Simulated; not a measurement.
## STM study: LiAlSi(100) (F-43m bulk, 7 atomic planes (those closer than 0.6 Å count as one), 9 Å, LiAl-terminated, slab composition Li4Al4Si3)

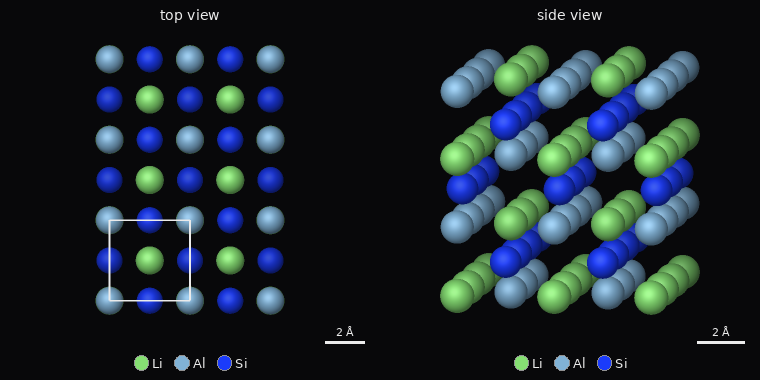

The relaxed structure from above and from the side.

All numbers here come from an electronic-structure code, DFT PBE, scalar-relativistic, plane waves, PAW. Cutoff 420 eV, 20 × 20 k-points, Gaussian smearing 0.1 eV, dipole correction. The slab is a cut without reconstruction beyond its cell, at the source's lattice constants, with its lower half held fixed and the rest relaxed. No spin polarisation. The run couldn't confirm all of its levels under its output density. The run warns that the functional's potential is rough in the thin density of the vacuum, where the tip is; weak contrasts and barriers may feel it.

Tersoff–Hamann simulation (s-wave tip); biases are sample biases. Bias windows are sharp sums over the levels of the k mesh.

```cif
data_structure
_symmetry_space_group_name_H-M 'P 1'
_symmetry_Int_Tables_number 1
_cell_length_a 4.1937
_cell_length_b 4.1937
_cell_length_c 26.8962
_cell_angle_alpha 90.000
_cell_angle_beta 90.000
_cell_angle_gamma 90.000
_cell_volume 473.03
loop_
_atom_site_label
_atom_site_type_symbol
_atom_site_fract_x
_atom_site_fract_y
_atom_site_fract_z
_atom_site_occupancy
Li1 Li 0.00000 0.00000 0.33462 1
Al1 Al 0.50000 0.50000 0.33462 1
Si1 Si 0.50000 0.00000 0.38975 1
Li2 Li 0.50000 0.50000 0.44487 1
Al2 Al 0.00000 0.00000 0.44487 1
Si2 Si 0.00000 0.50000 0.49995 1
Li3 Li 0.00000 0.00000 0.55425 1
Al3 Al 0.50000 0.50000 0.55536 1
Si3 Si 0.50000 0.00000 0.61006 1
Li4 Li 0.50000 0.50000 0.67552 1
Al4 Al 0.00000 0.00000 0.66252 1
```

The last single point, restarted from the relaxation's density, took 5.9 min on 1 thread of Arm Neoverse V1, with other jobs on the host, peak memory 1.4 GiB.

Part 1: One image

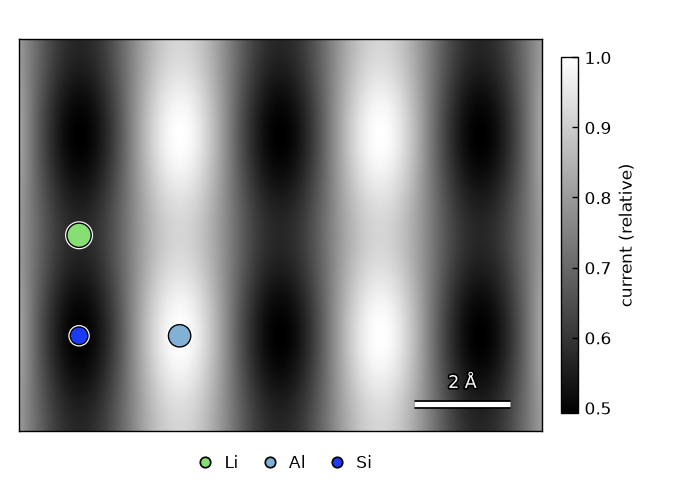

Constant-height image 3.5 Å above the topmost atom of this surface, sample bias −1.00 V. The atoms seen from above are drawn over one corner (deeper ones smaller).

**What lies under the maxima and minima of this image?**

The brightest spots lie over the top Al atoms; the darkest points are over the sites above the Si atoms 1.8 Å below the top plane. The brightest point carries 2 times the current of the darkest.

Part 2: Approach curves

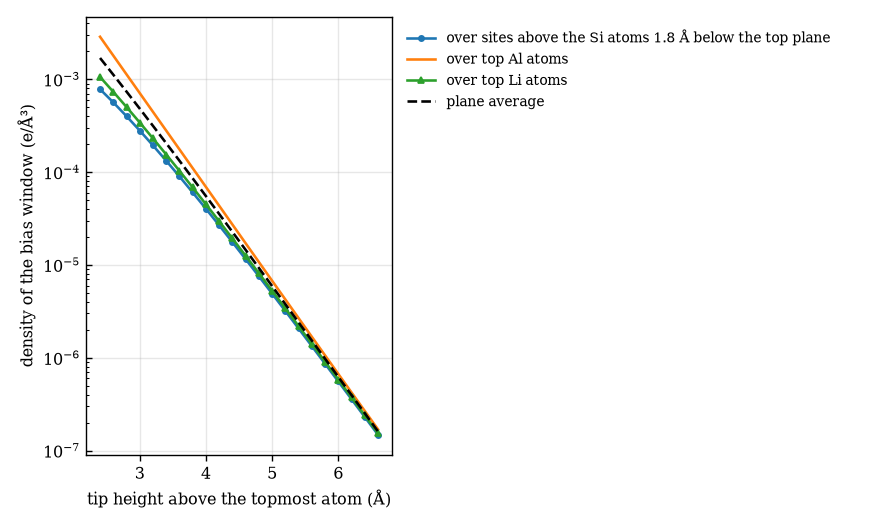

Approach curves over this surface at a sample bias of −1.00 V.

**How fast does the current decay, and what apparent barrier height does that imply?**

Near 4 Å the plane average falls as exp(−2.21 z/Å), a factor of 9.1 per ångström, which gives an apparent barrier of 4.6 eV (0.952 eV Å² times the slope squared). The vacuum level lies 4.06 eV above zero bias. The apparent barrier is above 4.06 eV. At 4 Å the 0.25 eV of states nearest the highest filled state carry 46 % of the density.

Part 3: States by depth

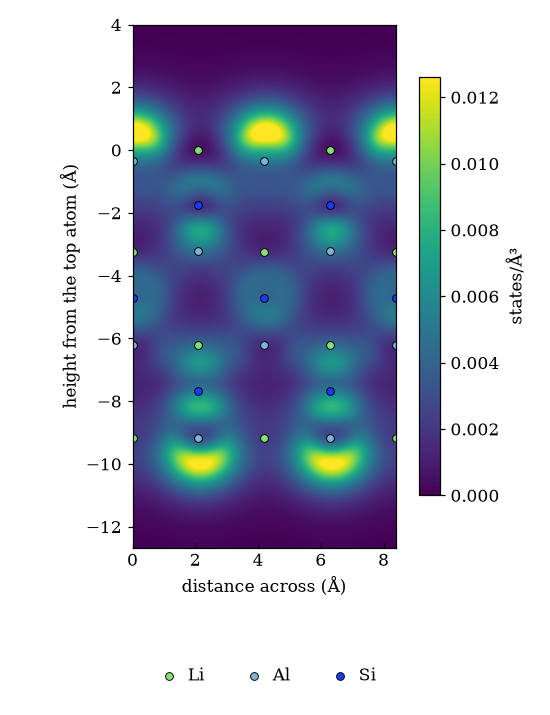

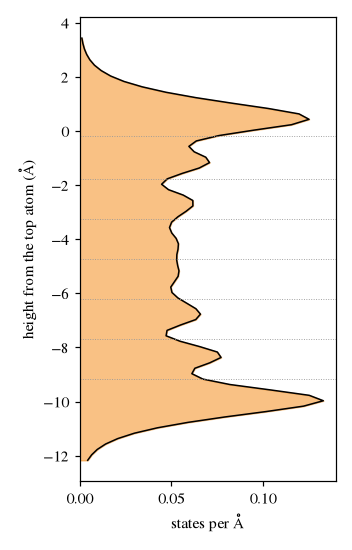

Density of all states between 0.00 and +0.25 eV (zero: the Fermi level) of this surface: side view, averaged along the second cell vector, and the full density summed over planes, the part near the nuclei included (dotted lines mark the atomic planes).

The first picture shows the smooth PAW orbitals' density alone; the shares below count all of it.

**How is this energy window spread over the atomic planes?**

The window holds 0.9 states per cell. Shares by plane (space cut midway between planes), top to bottom: LiAl 25 %, Si 11 %, LiAl 9 %, Si 8 %, LiAl 9 %, Si 10 %, LiAl 28 %; the outer planes' shares include the vacuum, and density in a gap between layers is shared out between the planes on either side. The outer planes of both faces hold more than their share.
